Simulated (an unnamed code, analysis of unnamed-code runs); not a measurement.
# A hop of Li in Li6Br3N (P2_1/c), charge 0, part 4 of 4

Aim: the barrier of one jump in Li6Br3N (P2_1/c) at charge 0: V_Li hop (2.7 Å). The model is a cell of 40 host atoms with 1 Li taken out; Li is the atom that moves.

unnamed code; plane-wave PAW DFT, PBEsol; nudged elastic band between two relaxed defect structures.

So far: The starting structure; Relaxation of the start point, charge 0; Relaxation of the end point, charge 0; Nudged elastic band, charge 0.

## (4) Nudged elastic band, charge 0 (continued)

Track of the atom that was set to move:

```
image   x (Å)  y (Å)  z (Å)  nearest neighbour  distance (Å)
    0  -3.557  3.581    2.6                  N         1.966
    1  -3.081  3.707  2.625                  N         1.945
    2  -2.359  4.069   2.97                  N         1.916
    3  -1.828  4.383  3.566                  N         1.943
    4  -1.528  4.316  3.974                  N         1.954
```

The band met its tolerance of 0.03 eV/Å after 21 iterations, with image 2 on top (the start counts as 0). Li16, which moves farthest between the ends, has 1 N at 1.97 Å nearest at the start and 1 N at 1.92 Å at the top.

## (5) Single point at the top of the path, PBEsol

A single point at the top of the band gives the levels near the gap and the populations there.

This step: plane-wave PAW DFT, PBEsol; single point of a defect supercell on a structure of the PBEsol path.

Contents of q0_M1.top.probe/input.yaml:

```yaml
crystal:
  lattice:
    - [6.16672471, 6.29991558, -0.01161901]
    - [-6.16672471, 6.29991558, 0.01161901]
    - [-6.12768378, 0.0, 8.88140991]
  atoms:
    - { symbol: Li, position: [0.35783295, 0.07553201, 0.71326382] }
    - { symbol: Li, position: [0.87539779, 0.56890668, 0.70143141] }
    - { symbol: Li, position: [0.03551278, 0.79763312, 0.97843971] }
    - { symbol: Li, position: [0.55764383, 0.3080642, 0.97084961] }
    - { symbol: Li, position: [0.44816073, 0.68899799, 0.02953904] }
    - { symbol: Li, position: [0.95806811, 0.19667777, 0.02425048] }
    - { symbol: Li, position: [0.93991426, 0.7375209, 0.46060044] }
    - { symbol: Li, position: [0.03697897, 0.29098886, 0.51310806] }
    - { symbol: Li, position: [0.56365775, 0.76121924, 0.54701003] }
    - { symbol: Li, position: [0.31713321, 0.40942741, 0.03020163] }
    - { symbol: Li, position: [0.83555644, 0.91494517, 0.07871627] }
    - { symbol: Li, position: [0.34534953, 0.62389025, 0.79187255] }
    - { symbol: Li, position: [0.80373256, 0.1064536, 0.79666025] }
    - { symbol: Li, position: [0.3225254, 0.42731851, 0.56103438] }
    - { symbol: Li, position: [0.81985964, 0.91661394, 0.57901949] }
    - { symbol: Li, position: [0.29772095, 0.34809495, 0.33433389] }
    - { symbol: Li, position: [0.62876247, 0.93549096, 0.30517815] }
    - { symbol: Li, position: [0.17661255, 0.8954948, 0.1956443] }
    - { symbol: Li, position: [0.66398342, 0.38021857, 0.20950219] }
    - { symbol: Li, position: [0.14757863, 0.07855586, 0.91410372] }
    - { symbol: Li, position: [0.68312598, 0.58624386, 0.95684777] }
    - { symbol: Li, position: [0.18275608, 0.07592647, 0.42974975] }
    - { symbol: Li, position: [0.68520364, 0.58768564, 0.42655464] }
    - { symbol: Br, position: [0.35172698, 0.12347892, 0.25155741] }
    - { symbol: Br, position: [0.8756398, 0.59885999, 0.27071603] }
    - { symbol: Br, position: [0.14413018, 0.38629487, 0.74107031] }
    - { symbol: Br, position: [0.61289984, 0.88748575, 0.7405658] }
    - { symbol: Br, position: [0.1435544, 0.88100388, 0.76356658] }
    - { symbol: Br, position: [0.63099977, 0.38696338, 0.74830788] }
    - { symbol: Br, position: [0.36910853, 0.63180341, 0.24625639] }
    - { symbol: Br, position: [0.86645464, 0.11637426, 0.24605801] }
    - { symbol: Br, position: [-0.00073747, 0.50339658, -0.00941329] }
    - { symbol: Br, position: [0.50316558, -0.00036874, 0.00779293] }
    - { symbol: Br, position: [0.24766016, 0.75364284, 0.49603653] }
    - { symbol: Br, position: [0.74911978, 0.24378856, 0.50393327] }
    - { symbol: "N", position: [0.24813484, 0.24695114, 0.50347095] }
    - { symbol: "N", position: [0.75196938, 0.75249985, 0.50342013] }
    - { symbol: "N", position: [-0.00861973, -0.00060619, -0.00340315] }
    - { symbol: "N", position: [0.50282142, 0.49801186, 0.00073323] }
basis:
  ecutwfc: 420
  xc_grid: 2
hamiltonian:
  xc: pbesol
kpoints:
  mp_grid: { grid: [1, 1, 1], shift: [0.25, 0.25, 0.25] }
magnetization:
  spin_polarized: true
  initial_magnetization: 1
  spin_locking: { lock_magnetization: hard }
scf:
  occupations: { method: fixed }
  max_iter: 60
output:
  forces: true
  eigenvalues: true
  eigenstates: { localisation: true }
  populations: true
  write_density: true
  write_potential: true
  volumetric_format: npy
  elf: true
checkpoint:
  write: "../q0_M1.top.probe.run"
  compress: false
  write_wavefunctions: false
  write_every: 100000
```

On the command line:

```bash
$ dft run input.yaml --threads 4 --pin off --max-ram 7536MiB --backend cpu --events-out ev --progress --plain --runs-dir out
```

Numbers of over 12 decimals in the logs are rounded to 6 here.

Output:

```text
[...]
Crystal: 39 atoms, lattice volume = 689.186 Å³
Basis set: ecut = 420 eV, 13477 PW (Γ), exchange–correlation on 120×120×150 points (8 copies of the dense FFT grid, shifted against one another)
Bands: 126, of which v1, the nominal top of the filled ones, is band 87 counted from 1 (86 counted from 0)
Symmetry: 1 space group operations
[...]
k-points: 1
[...]
Starting moments: Σ|m| = 1 μB on 39 of 39 sites
[...]
SCF iter   1: F=—  HF=-39092.664651 eV  |F-HF|=—  |Δ(HF+E_count)|=         —  Δρ=4.06e-2 (↑3.76e-2 ↓4.06e-2)  dr2=1.01e2  dr2_m=1.10e-1  M=1.000 μB ∫|m|=1.019 μB  β_m=0.30  ethr=3.10e-3  ⟨swp⟩=6.0  Hψ=902  notcnv=0  defer=72
[...]
[... 1 atom left out ...]
  atom  32  Br    -0.00066042    -0.00084746    -0.00089662
  [... 2 atoms left out ...]
  atom  35  Br     0.00047038     0.00396492    -0.00322122
  atom  36  N      0.00093049    -0.00024213    -0.00029914
  [... 3 atoms left out ...]
  max |Σ_I F_I| component: 1.11e-5 eV/Å
--- Band table (eV) ---
[...]
--- Löwdin populations: 39 sites ---
  site symbol       q [e]    m [muB]
     0     Li      2.3581     0.0020
     1     Li      2.3724    -0.0004
  [... 5 atoms left out ...]
     7     Li      2.3518     0.0078
  [... 5 atoms left out ...]
    13     Li      2.3575    -0.0061
  [... 1 atom left out ...]
    15     Li      2.3469    -0.0051
  [... 5 atoms left out ...]
    21     Li      2.3576    -0.0058
  [... 1 atom left out ...]
    23     Br      7.5027     0.0042
  [... 5 atoms left out ...]
    29     Br      7.5019     0.0002
  [... 1 atom left out ...]
    31     Br      7.5123     0.0004
  [... 2 atoms left out ...]
    34     Br      7.5188     0.0001
    35      N      6.3302     0.8854
  [... 3 atoms left out ...]
  spilling = 0.011536 (of n_electrons = 173.000000)
[key lines of the parts left out:]
SCF converged after 15 iterations
Magnetization: 1.0000 μB (87.0000 up, 86.0000 down)
Free energy (F): -39062.101313 eV
Fermi energy:    3.136491 (↑ 3.114779, ↓ 3.136491) eV
```

It took 15 s on 4 threads of Arm Neoverse V2, shared host; peak memory 1.2 GiB.

This step gave:

| Item | Value |
| --- | --- |
| free energy | -39062.1013 eV |
| total moment | 1 μB |
| integral of the absolute spin density | 1.096 μB |
| spin contamination | 0.004482 |

States next to the filling edge at the first k-point, on the run's own zero (eigenstates.tsv). The participation number counts the atoms that a state is spread over, of 39; bands count from 0.

```
spin  band  energy (eV)  occupation  participation  largest share on  share
down    80        2.977        1.00            6.8               N39   0.31
down    81        2.997        1.00            7.1               N37   0.29
down    82        3.039        1.00            7.1               N37   0.25
down    83        3.082        1.00            8.0               N37   0.22
down    84        3.098        1.00            6.1               N39   0.35
down    85        3.136        1.00            6.1               N37   0.34
down    86        3.431        0.00            2.5               N36   0.63
down    87        6.360        0.00           38.1              Li10   0.03
down    88        6.749        0.00           31.6               Li3   0.05
down    89        6.887        0.00           33.6               Li2   0.05
down    90        6.943        0.00           32.8              Li19   0.05
  up    81        2.953        1.00            7.1               N39   0.25
  up    82        2.977        1.00            7.3               N38   0.26
  up    83        3.023        1.00            7.1               N39   0.26
  up    84        3.069        1.00            7.4               N37   0.26
  up    85        3.085        1.00            5.8               N39   0.36
  up    86        3.115        1.00            7.0               N37   0.27
  up    87        6.342        0.00           38.1              Li10   0.03
  up    88        6.743        0.00           31.6               Li6   0.05
  up    89        6.877        0.00           33.8               Li2   0.05
  up    90        6.937        0.00           32.7              Li19   0.05
  up    91        7.073        0.00           24.6              Li11   0.09
```

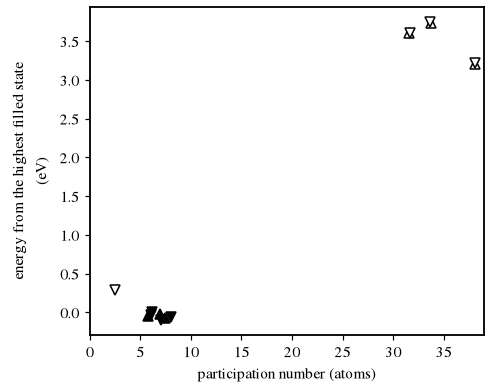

States next to the filling edge at the first k-point: energy against spread. Filled marks are occupied, open marks empty; triangles up and down are the spins.

Under PBEsol at one point at (¼, ¼, ¼), the highest filled state is spin down, spread over 6 of 39 atoms, and the lowest empty one, 0.29 eV above it, is spin down, spread over 2 of 39 atoms.

Valence electrons by atom (Löwdin), nearest atoms first, with the excess over far atoms of the same element, which can also hold differences between inequivalent host sites (the log counts sites from 0):

```
atom  distance from the centre (Å)  electrons  excess
Li16                          0.51      2.347  -0.023
 N36                          1.42      6.330  -0.402
Li14                          2.33      2.357  -0.013
Li22                          2.39      2.358  -0.012
Br30                          2.74      7.502  -0.002
Br24                          2.86      7.503  -0.001
 Li8                          3.04      2.352  -0.018
 Li1                          3.16      2.358  -0.012
```

The largest moments in the atoms' spheres: N36 0.55, N37 0.02, Br25 0.02, Li8 0.02, Br27 0.02, N38 0.02 μB.

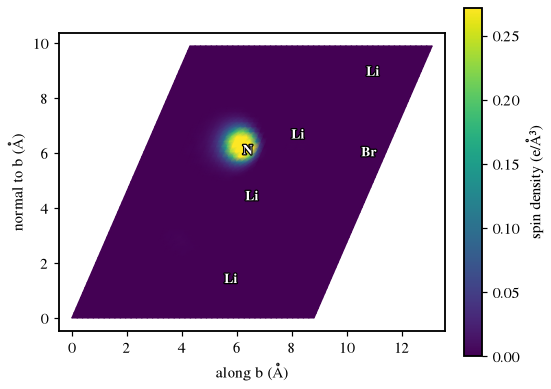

Spin density in the bc plane at fractional x = 0.290, through the centre, with atoms of Li and Br and N within 0.45 Å of it.

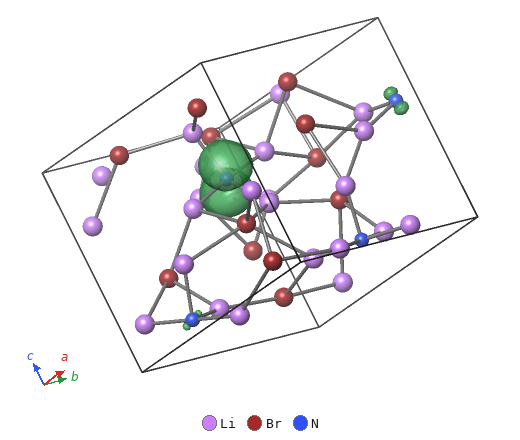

Surface of spin density = 0.028 e/Å³, which holds about 70 % of the integral of its size. Bonds to atoms that aren't drawn are left out.

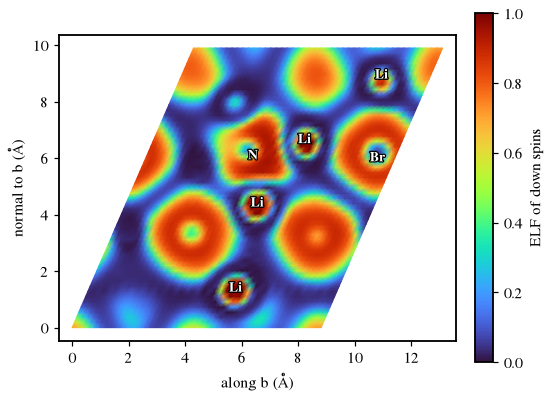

ELF of down spins in the bc plane at fractional x = 0.290, through the centre, with atoms of Li and Br and N within 0.45 Å of it. It is the smooth field of the valence electrons, not physical close to the nuclei.

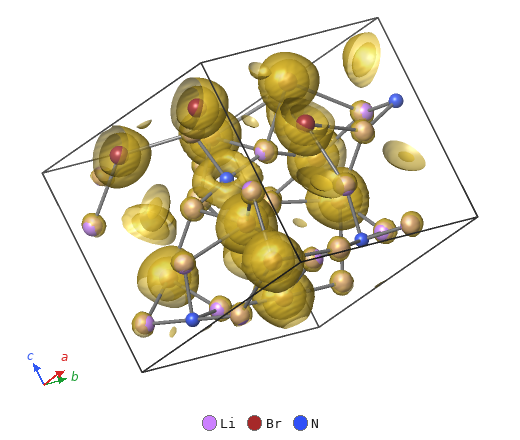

Surface of ELF of down spins = 0.85. Bonds to atoms that aren't drawn are left out.

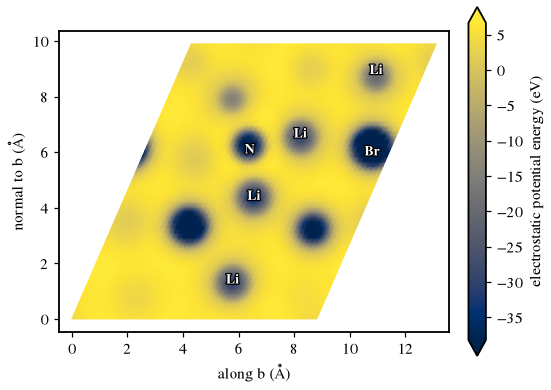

Electrostatic potential energy in the bc plane at fractional x = 0.290, through the centre, with atoms of Li and Br and N within 0.45 Å of it. With pseudopotentials it is smooth inside the atoms' cores, unlike the true potential.

## (6) Outcome

```json
{
 "barrier forward": "0.10 eV",
 "barrier backward": "0.13 eV",
 "end less start": "-0.02 eV",
 "hop length": "2.56 Å",
 "band iterations, as the log counts them": "21"
}
```

In words: The top of the band lies 0.10 eV above the start and 0.13 eV above the end. With an assumed prefactor of 1e13 per second it gives one hop a second along this one path at about 40 K; whether such hops link up through the crystal wasn't checked. The order of the top as a saddle was not checked for all atoms, so a bent path could be lower. What this leaves open: one k-point off the zone centre stands for the whole zone; periodic copies of the defect are only 8.8 Å apart; PBEsol makes the gap too small and tends to spread out bound carriers.

[Logs are printed without paths, hosts, clocks, repeated set-up lines and the standing remarks that a program may print on its own settings, such as how far it seeks lower states.]

[Hosts, paths, dates, database ids (printed as entryN), source tags and the programs' standing remarks are cut or masked in the printed files.]
